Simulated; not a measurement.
# C2H6GaNSi: single points with varied inputs

Aim: run C2H6GaNSi under a spread of inputs, and see what each costs and gives.

Program: an electronic-structure code, Gaussian basis. Level of theory: the settings change from run to run. These are calculated values, not measurements.

**1. The molecule**

The structure was relaxed beforehand with PBE0-D4 in a triple-zeta def2 set.

SMILES `N=C=[CH][GaH][SiH3]`, 11 atoms, charge 0, spin multiplicity 1.

Atoms are counted from 1 here; the program's logs count them from 0.

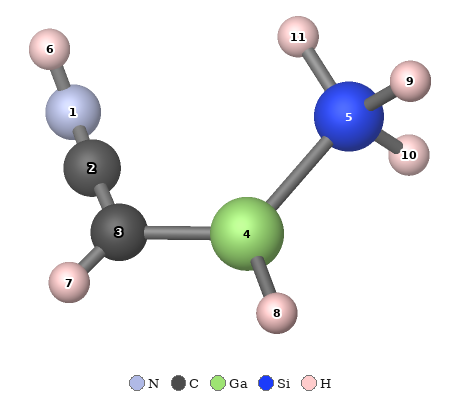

The geometry (nitrogen light blue, carbon dark grey, gallium green, silicon blue, hydrogen pink); atoms are numbered from 1 in the order of the file.

**2. B2GP-PLYP/def2-TZVPD**

Set apart from the defaults: relativity set to none.

Contents of in.yaml:

```yaml
crystal:
  periodic: [false, false, false]
  atoms:
    - {symbol: N, position_ang: [0.256126, 1.556632, 2.092140]}
    - {symbol: C, position_ang: [0.499215, 0.406990, 1.789274]}
    - {symbol: C, position_ang: [0.615480, -0.849701, 1.439901]}
    - {symbol: Ga, position_ang: [0.070914, -1.365079, -0.345158]}
    - {symbol: Si, position_ang: [-0.756197, 0.329726, -1.842118]}
    - {symbol: H, position_ang: [0.966889, 2.266719, 1.955154]}
    - {symbol: H, position_ang: [1.003687, -1.555376, 2.166031]}
    - {symbol: H, position_ang: [0.198114, -2.887195, -0.708659]}
    - {symbol: H, position_ang: [-0.201608, 0.150180, -3.213279]}
    - {symbol: H, position_ang: [-2.240471, 0.242418, -1.946981]}
    - {symbol: H, position_ang: [-0.412148, 1.704674, -1.386295]}
basis:
  gaussian: {orbitals: def2-TZVPD}
hamiltonian: {xc: {name: B2GP-PLYP}, pseudopotentials: {relativity: none}}
output: {forces: true}
```

On the command line:

```
dft run in.yaml --threads 4 --pin off --events-out ev --progress --plain --max-ram 10444MiB
```

The program printed:

```text
Functional definition: B2GP-PLYP
  name "B2GP-PLYP"
  cite "Karton, Tarnopolsky, Lamère, Schatz & Martin, J. Phys. Chem. A 112, 12868 (2008) doi:10.1021/jp801805p"
  cite "Becke, Phys. Rev. A 38, 3098 (1988) doi:10.1103/PhysRevA.38.3098"
  cite "Lee, Yang & Parr, Phys. Rev. B 37, 785 (1988) doi:10.1103/PhysRevB.37.785"
  parameter a = 0.65
  parameter c = 0.36
  exchange = (1 - a)*b88_x + a*exact_x
  correlation = (1 - c)*lyp_c + c*(mp2_os + mp2_ss)
1764 factors; integrals over basis functions are off by at most 1.3e-3 eV
mean field evaluation 1: about -63881.4346 eV, gradient 4.4e1 eV
mean field evaluation 2: about -63881.4969 eV, gradient 4.4e1 eV
mean field evaluation 4: about -63885.7359 eV, gradient 4.9e0 eV
mean field evaluation 8: about -63885.7872 eV, gradient 5.0e-1 eV
mean field evaluation 16: about -63885.7886 eV, gradient 5.4e-4 eV
mean field -63885.78862883 eV, -2347.7594287668 hartree, gradient 7.3e-6 eV, S^2 0.000000; 0 other end points of the search recorded, 0 dependent functions left out
17 core orbitals not correlated: weight in the atoms' cores, before any rotation towards them, 1.000 or more for the frozen orbitals, at most 0.000 for the correlated occupied ones
reference -63885.78878562 eV, -2347.7594345285 hartree; 18, 18 occupied and 227, 227 virtual orbitals, 1764 factors
second order -27.08995393 eV of doubles, -0.00000000 eV of singles
the calculation of the forces begins
Total energy: -63895.54116903 eV, -2348.1178280085 hartree
Atom 0 at     0.256126     1.556632     2.092140 Å, force    -0.025022     0.356815     0.072224 eV/Å
Atom 1 at     0.499215     0.406990     1.789274 Å, force     0.070006    -0.155214     0.009022 eV/Å
Atom 2 at     0.615480    -0.849701     1.439901 Å, force     0.045812    -0.260389     0.020472 eV/Å
Atom 3 at     0.070914    -1.365079    -0.345158 Å, force     0.009898    -0.099273    -0.034375 eV/Å
Atom 4 at    -0.756197     0.329726    -1.842118 Å, force    -0.089362     0.139693    -0.155693 eV/Å
Atom 5 at     0.966889     2.266719     1.955154 Å, force    -0.038169    -0.009639     0.013813 eV/Å
Atom 6 at     1.003687    -1.555376     2.166031 Å, force    -0.035152     0.080673    -0.057202 eV/Å
Atom 7 at     0.198114    -2.887195    -0.708659 Å, force    -0.006228     0.070807     0.017556 eV/Å
Atom 8 at    -0.201608     0.150180    -3.213279 Å, force    -0.052373     0.016820     0.145280 eV/Å
Atom 9 at    -2.240471     0.242418    -1.946981 Å, force     0.153153     0.007407     0.013609 eV/Å
Atom 10 at    -0.412148     1.704674    -1.386295 Å, force    -0.032563    -0.147701    -0.044704 eV/Å
Dipole moment:     0.298077     0.036284     0.041700 e Å
```

Wall time 7.5 s (4 threads of AMD EPYC 9R45, shared host); peak memory 1 GiB.

Largest force 0.365 eV/Å, dipole 1.46 D.

**3. B2PLYP/aug-cc-pVDZ**

Set apart from the defaults: atoms shaken by 0.08 Å, the search for lower states set to off.

Contents of in.yaml:

```yaml
crystal:
  periodic: [false, false, false]
  atoms:
    - {symbol: N, position_ang: [0.328807, 1.546886, 2.095744]}
    - {symbol: C, position_ang: [0.608882, 0.330024, 1.930953]}
    - {symbol: C, position_ang: [0.648351, -0.793870, 1.360741]}
    - {symbol: Ga, position_ang: [0.005315, -1.246565, -0.364805]}
    - {symbol: Si, position_ang: [-0.679758, 0.287722, -1.712012]}
    - {symbol: H, position_ang: [0.893164, 2.202803, 1.878223]}
    - {symbol: H, position_ang: [0.984849, -1.551630, 2.170108]}
    - {symbol: H, position_ang: [0.227528, -2.837698, -0.668005]}
    - {symbol: H, position_ang: [-0.227648, 0.196200, -3.341489]}
    - {symbol: H, position_ang: [-2.286725, 0.156019, -2.035365]}
    - {symbol: H, position_ang: [-0.488690, 1.726450, -1.297087]}
basis:
  gaussian: {orbitals: aug-cc-pVDZ}
hamiltonian: {xc: {name: B2PLYP}}
scf: {lower_state_search: off}
```

Same command.

The program printed:

```text
Functional definition: B2PLYP
  name "B2PLYP"
  cite "Grimme, J. Chem. Phys. 124, 034108 (2006) doi:10.1063/1.2148954"
  cite "Becke, Phys. Rev. A 38, 3098 (1988) doi:10.1103/PhysRevA.38.3098"
  cite "Lee, Yang & Parr, Phys. Rev. B 37, 785 (1988) doi:10.1103/PhysRevB.37.785"
  parameter a = 0.53
  parameter c = 0.27
  exchange = (1 - a)*b88_x + a*exact_x
  correlation = (1 - c)*lyp_c + c*(mp2_os + mp2_ss)
these checks for a lower state are left out or cut short: stability, starts, cluster_reference, orbital_swaps, neighbouring_geometries, increment
1898 factors; integrals over basis functions are off by at most 7.3e-4 eV
mean field evaluation 1: about -63883.2483 eV, gradient 4.9e1 eV
mean field evaluation 2: about -63883.2804 eV, gradient 4.9e1 eV
mean field evaluation 4: about -63889.0214 eV, gradient 7.2e0 eV
mean field evaluation 8: about -63889.1601 eV, gradient 4.4e-1 eV
mean field evaluation 16: about -63889.1619 eV, gradient 4.4e-4 eV
mean field -63889.16194574 eV, -2347.8833958766 hartree, gradient 1.0e-5 eV, S^2 0.000000; 0 other end points of the search recorded, 0 dependent functions left out
17 core orbitals not correlated: weight in the atoms' cores, before any rotation towards them, 1.000 or more for the frozen orbitals, at most 0.000 for the correlated occupied ones
reference -63889.16219144 eV, -2347.8834049060 hartree; 18, 18 occupied and 151, 151 virtual orbitals, 1898 factors
second order -22.06601597 eV of doubles, -0.00000000 eV of singles
Total energy: -63895.12001576 eV, -2348.1023509111 hartree
Checks for a lower state left out: stability, starts, cluster_reference, orbital_swaps, neighbouring_geometries, increment
```

Wall time 1.4 s (4 threads of AMD EPYC 9R45, shared host); peak memory 0.62 GiB.

**4. rPW86-PBE/def2-SVP**

Set apart from the defaults: D3(BJ) with three-body dispersion, the search for lower states set to off.

Contents of in.yaml:

```yaml
crystal:
  periodic: [false, false, false]
  atoms:
    - {symbol: N, position_ang: [0.256126, 1.556632, 2.092140]}
    - {symbol: C, position_ang: [0.499215, 0.406990, 1.789274]}
    - {symbol: C, position_ang: [0.615480, -0.849701, 1.439901]}
    - {symbol: Ga, position_ang: [0.070914, -1.365079, -0.345158]}
    - {symbol: Si, position_ang: [-0.756197, 0.329726, -1.842118]}
    - {symbol: H, position_ang: [0.966889, 2.266719, 1.955154]}
    - {symbol: H, position_ang: [1.003687, -1.555376, 2.166031]}
    - {symbol: H, position_ang: [0.198114, -2.887195, -0.708659]}
    - {symbol: H, position_ang: [-0.201608, 0.150180, -3.213279]}
    - {symbol: H, position_ang: [-2.240471, 0.242418, -1.946981]}
    - {symbol: H, position_ang: [-0.412148, 1.704674, -1.386295]}
basis:
  gaussian: {orbitals: def2-SVP}
hamiltonian: {xc: {name: rPW86-PBE}, dispersion: d3bjatm}
scf: {lower_state_search: off}
```

The command is unchanged.

The program printed:

```text
Functional definition: rPW86-PBE
  name "rPW86-PBE"
  cite "Murray, Lee & Langreth, J. Chem. Theory Comput. 5, 2754 (2009) doi:10.1021/ct900365q"
  cite "Perdew, Burke & Ernzerhof, Phys. Rev. Lett. 77, 3865 (1996) doi:10.1103/PhysRevLett.77.3865"
  parent pbe
  exchange = rpw86_x
  correlation = pbe_c
these checks for a lower state are left out or cut short: stability, starts, cluster_reference, orbital_swaps, neighbouring_geometries, increment
1387 factors; their error is unknown
mean field evaluation 1: about -63930.9969 eV, gradient 7.1e1 eV
mean field evaluation 2: about -63886.1999 eV, gradient 1.3e2 eV
mean field evaluation 4: about -63940.9637 eV, gradient 2.1e1 eV
mean field evaluation 8: about -63942.1884 eV, gradient 2.6e-1 eV
mean field evaluation 16: about -63942.1082 eV, gradient 6.4e-4 eV
mean field -63942.10821696 eV, -2349.8291354556 hartree, gradient 5.8e-6 eV, S^2 0.000000; 0 other end points of the search recorded, 0 dependent functions left out
reference -63942.10833505 eV, -2349.8291397954 hartree; 35, 35 occupied and 87, 87 virtual orbitals, 1387 factors
Total energy: -63942.35461442 eV, -2349.8381903954 hartree
Checks for a lower state left out: stability, starts, cluster_reference, orbital_swaps, neighbouring_geometries, increment
```

Wall time 0.6 s (4 threads of AMD EPYC 9R45, shared host).

**5. BLYP/6-31G**

This run has D3(BJ) dispersion, the search for lower states set to full.

Changes to in.yaml since step 4:

```diff
@@ -15,4 +15,5 @@
 basis:
-  gaussian: {orbitals: def2-SVP}
-hamiltonian: {xc: {name: rPW86-PBE}, dispersion: d3bjatm}
-scf: {lower_state_search: off}
+  gaussian: {orbitals: 6-31G}
+hamiltonian: {xc: {name: BLYP}, dispersion: d3bj}
+scf: {lower_state_search: full}
+output: {forces: true}
```

The command is unchanged.

The program printed:

```text
Functional definition: BLYP
  name "BLYP"
  cite "Becke, Phys. Rev. A 38, 3098 (1988) doi:10.1103/PhysRevA.38.3098"
  cite "Lee, Yang & Parr, Phys. Rev. B 37, 785 (1988) doi:10.1103/PhysRevB.37.785"
  parameter beta = 0.0042
  parameter a = 0.04918
  parameter b = 0.132
  parameter c = 0.2533
  parameter d = 0.349
  exchange = b88_x(beta = beta)
  correlation = lyp_c(a = a, b = b, c = c, d = d)
968 factors; integrals over basis functions are off by at most 5.6e-4 eV
mean field evaluation 1: about -63894.8940 eV, gradient 6.6e1 eV
mean field evaluation 2: about -63894.8753 eV, gradient 6.6e1 eV
mean field evaluation 4: about -63897.7134 eV, gradient 4.6e1 eV
mean field evaluation 8: about -63904.5445 eV, gradient 8.4e-1 eV
mean field evaluation 16: about -63904.5439 eV, gradient 8.9e-5 eV
mean field -63904.54390608 eV, -2348.4486724929 hartree, gradient 3.7e-5 eV, S^2 0.000000; 0 other end points of the search recorded, 0 dependent functions left out
the calculation of the forces begins
reference -63904.54430375 eV, -2348.4486871070 hartree; 35, 35 occupied and 46, 46 virtual orbitals, 968 factors
Total energy: -63905.07472865 eV, -2348.4681798625 hartree
Atom 0 at     0.256126     1.556632     2.092140 Å, force    -0.419941     1.874682     0.501451 eV/Å
Atom 1 at     0.499215     0.406990     1.789274 Å, force     0.122572    -1.319668    -0.124594 eV/Å
Atom 2 at     0.615480    -0.849701     1.439901 Å, force    -0.054153    -0.894156    -0.568014 eV/Å
Atom 3 at     0.070914    -1.365079    -0.345158 Å, force     0.150067    -0.231988     0.259253 eV/Å
Atom 4 at    -0.756197     0.329726    -1.842118 Å, force     0.095144    -0.228824     0.192154 eV/Å
Atom 5 at     0.966889     2.266719     1.955154 Å, force     0.208159     0.843332     0.065880 eV/Å
Atom 6 at     1.003687    -1.555376     2.166031 Å, force     0.085082    -0.354793     0.055603 eV/Å
Atom 7 at     0.198114    -2.887195    -0.708659 Å, force     0.007610    -0.108468    -0.027007 eV/Å
Atom 8 at    -0.201608     0.150180    -3.213279 Å, force     0.147168    -0.013504    -0.403520 eV/Å
Atom 9 at    -2.240471     0.242418    -1.946981 Å, force    -0.429283     0.019661    -0.053590 eV/Å
Atom 10 at    -0.412148     1.704674    -1.386295 Å, force     0.087575     0.413727     0.102385 eV/Å
Dipole moment:     0.360326     0.107748     0.116494 e Å
```

Run time: 0.6 s. Hardware: 4 threads of AMD EPYC 9R45, shared host.

Largest force 1.986 eV/Å, dipole 1.89 D.

**6. RPBE/def2-TZVP**

This run has atoms shaken by 0.15 Å, a grid of angular degree 23, a point charge of 1.00 e beside it.

Contents of in.yaml:

```yaml
crystal:
  periodic: [false, false, false]
  atoms:
    - {symbol: N, position_ang: [0.281897, 1.551390, 1.932182]}
    - {symbol: C, position_ang: [0.659383, 0.153561, 1.434390]}
    - {symbol: C, position_ang: [0.350333, -0.782112, 1.384954]}
    - {symbol: Ga, position_ang: [0.204488, -1.453583, -0.383715]}
    - {symbol: Si, position_ang: [-1.005731, 0.107951, -1.877674]}
    - {symbol: H, position_ang: [1.119994, 2.308176, 2.005557]}
    - {symbol: H, position_ang: [0.532651, -1.437784, 2.132483]}
    - {symbol: H, position_ang: [0.163292, -2.720416, -0.459333]}
    - {symbol: H, position_ang: [-0.085286, 0.055030, -3.086226]}
    - {symbol: H, position_ang: [-2.237725, 0.506917, -1.926928]}
    - {symbol: H, position_ang: [-0.345657, 1.832568, -1.051503]}
basis:
  gaussian: {orbitals: def2-TZVP, final_grid: {core_spheres: 8, valence_spheres: 7, degree: 23}, point_charges: [{charge: 1.00, position_ang: [4.131, -0.807, 0.085]}]}
hamiltonian: {xc: {name: RPBE}}
output: {forces: true}
```

Same command.

The program printed:

```text
Functional definition: RPBE
  name "RPBE"
  cite "Hammer, Hansen & Nørskov, Phys. Rev. B 59, 7413 (1999) doi:10.1103/PhysRevB.59.7413"
  cite "Perdew, Burke & Ernzerhof, Phys. Rev. Lett. 77, 3865 (1996) doi:10.1103/PhysRevLett.77.3865"
  parameter kappa = 0.804
  parameter beta = 0.06672455060314922
  exchange = rpbe_x(kappa = kappa, mu = beta*pi^2/3)
  correlation = pbe_c(beta = beta)
1399 factors; their error is unknown
mean field evaluation 1: about -63884.0411 eV, gradient 9.5e1 eV
mean field evaluation 2: about -63713.1522 eV, gradient 2.4e2 eV
mean field evaluation 4: about -63865.0456 eV, gradient 9.3e1 eV
mean field evaluation 8: about -63902.6032 eV, gradient 4.7e0 eV
mean field evaluation 16: about -63902.6151 eV, gradient 3.3e-2 eV
mean field -63902.61510261 eV, -2348.3777902726 hartree, gradient 3.6e-5 eV, S^2 0.000000; 1 other end points of the search recorded, 0 dependent functions left out
the calculation of the forces begins
reference -63902.61515491 eV, -2348.3777921946 hartree; 35, 35 occupied and 179, 179 virtual orbitals, 1399 factors
Total energy: -63902.61515491 eV, -2348.3777921946 hartree
Atom 0 at     0.281897     1.551390     1.932182 Å, force     3.799265    -3.725248    -2.235822 eV/Å
Atom 1 at     0.659383     0.153561     1.434390 Å, force    12.834059    58.289759     6.411236 eV/Å
Atom 2 at     0.350333    -0.782112     1.384954 Å, force   -13.764462   -47.983713    -3.779231 eV/Å
Atom 3 at     0.204488    -1.453583    -0.383715 Å, force    -2.662486     7.147209    -1.438659 eV/Å
Atom 4 at    -1.005731     0.107951    -1.877674 Å, force     7.580587     1.206326     1.490264 eV/Å
Atom 5 at     1.119994     2.308176     2.005557 Å, force    -1.627633    -2.313414    -0.455721 eV/Å
Atom 6 at     0.532651    -1.437784     2.132483 Å, force    -0.071092    -3.047285     2.308664 eV/Å
Atom 7 at     0.163292    -2.720416    -0.459333 Å, force     0.525886    -8.443739    -0.696360 eV/Å
Atom 8 at    -0.085286     0.055030    -3.086226 Å, force    -0.738802     0.121034    -0.140902 eV/Å
Atom 9 at    -2.237725     0.506917    -1.926928 Å, force    -5.142865     1.039980    -0.408868 eV/Å
Atom 10 at    -0.345657     1.832568    -1.051503 Å, force    -0.749223    -2.405895    -1.148208 eV/Å
Dipole moment:    -0.174981    -0.654359    -0.267824 e Å
```

It took 0.85 s on 4 threads of AMD EPYC 9R45, shared host; peak memory 0.3 GiB.

Largest force 60.029 eV/Å, dipole 3.50 D.

**7. SPW92/6-31G**

This run has charge -1, multiplicity 2, atoms shaken by 0.03 Å, a point charge of 1.00 e beside it.

Contents of in.yaml:

```yaml
crystal:
  periodic: [false, false, false]
  atoms:
    - {symbol: N, position_ang: [0.268681, 1.583204, 2.092401]}
    - {symbol: C, position_ang: [0.513083, 0.365199, 1.780073]}
    - {symbol: C, position_ang: [0.595561, -0.848727, 1.399190]}
    - {symbol: Ga, position_ang: [0.064003, -1.420314, -0.340887]}
    - {symbol: Si, position_ang: [-0.743381, 0.314713, -1.847982]}
    - {symbol: H, position_ang: [0.926251, 2.207515, 1.974607]}
    - {symbol: H, position_ang: [1.013996, -1.541593, 2.207213]}
    - {symbol: H, position_ang: [0.184276, -2.972673, -0.692605]}
    - {symbol: H, position_ang: [-0.146123, 0.202453, -3.228616]}
    - {symbol: H, position_ang: [-2.265617, 0.227822, -1.994203]}
    - {symbol: H, position_ang: [-0.399684, 1.714983, -1.420702]}
basis:
  gaussian: {orbitals: 6-31G, point_charges: [{charge: 1.00, position_ang: [4.393, -0.506, -0.405]}]}
total_charge: -1
magnetization: {spin_polarized: true, initial_magnetization: 1}
hamiltonian: {xc: {name: SPW92}}
output: {forces: true}
```

Same command.

The program printed:

```text
Functional definition: SPW92
  name "SPW92"
  cite "Dirac, Proc. Camb. Phil. Soc. 26, 376 (1930) doi:10.1017/S0305004100016108"
  cite "Slater, Phys. Rev. 81, 385 (1951) doi:10.1103/PhysRev.81.385"
  cite "Perdew & Wang, Phys. Rev. B 45, 13244 (1992) doi:10.1103/PhysRevB.45.13244"
  exchange = slater_x
  correlation = pw_c
968 factors; integrals over basis functions are off by at most 5.3e-4 eV
mean field evaluation 1: about -63755.4524 eV, gradient 3.6e1 eV
mean field evaluation 2: about -63746.1793 eV, gradient 5.6e1 eV
mean field evaluation 4: about -63760.6347 eV, gradient 3.3e0 eV
mean field evaluation 8: about -63760.6685 eV, gradient 2.0e-1 eV
mean field evaluation 16: about -63760.6688 eV, gradient 9.0e-5 eV
mean field -63760.66881647 eV, -2343.1613604716 hartree, gradient 4.1e-5 eV, S^2 0.751098; 1 other end points of the search recorded, 0 dependent functions left out
the calculation of the forces begins
reference -63760.66886296 eV, -2343.1613621802 hartree; 36, 35 occupied and 45, 46 virtual orbitals, 968 factors
Total energy: -63760.66886296 eV, -2343.1613621802 hartree
Atom 0 at     0.268681     1.583204     2.092401 Å, force    -4.257846    -7.255543     0.398661 eV/Å
Atom 1 at     0.513083     0.365199     1.780073 Å, force    -1.112985     4.974113     1.233045 eV/Å
Atom 2 at     0.595561    -0.848727     1.399190 Å, force     0.890322    -2.829191     0.776635 eV/Å
Atom 3 at     0.064003    -1.420314    -0.340887 Å, force     1.218169    -0.039957    -0.773017 eV/Å
Atom 4 at    -0.743381     0.314713    -1.847982 Å, force    -0.021636    -0.951899     0.653619 eV/Å
Atom 5 at     0.926251     2.207515     1.974607 Å, force     4.970446     5.174166    -0.913556 eV/Å
Atom 6 at     1.013996    -1.541593     2.207213 Å, force    -0.565586     0.251243    -1.134812 eV/Å
Atom 7 at     0.184276    -2.972673    -0.692605 Å, force    -0.132175     0.353808     0.121958 eV/Å
Atom 8 at    -0.146123     0.202453    -3.228616 Å, force     0.006577    -0.038294    -0.331485 eV/Å
Atom 9 at    -2.265617     0.227822    -1.994203 Å, force     0.052006     0.220345    -0.163650 eV/Å
Atom 10 at    -0.399684     1.714983    -1.420702 Å, force     0.011689     0.353866     0.160437 eV/Å
Dipole moment:    -0.443951     0.364213     0.310823 e Å
```

Run time: 0.65 s. Hardware: 4 threads of AMD EPYC 9R45, shared host.

Largest force 8.422 eV/Å, ⟨S²⟩ 0.751.

(Part 1 of 2 ends here.)
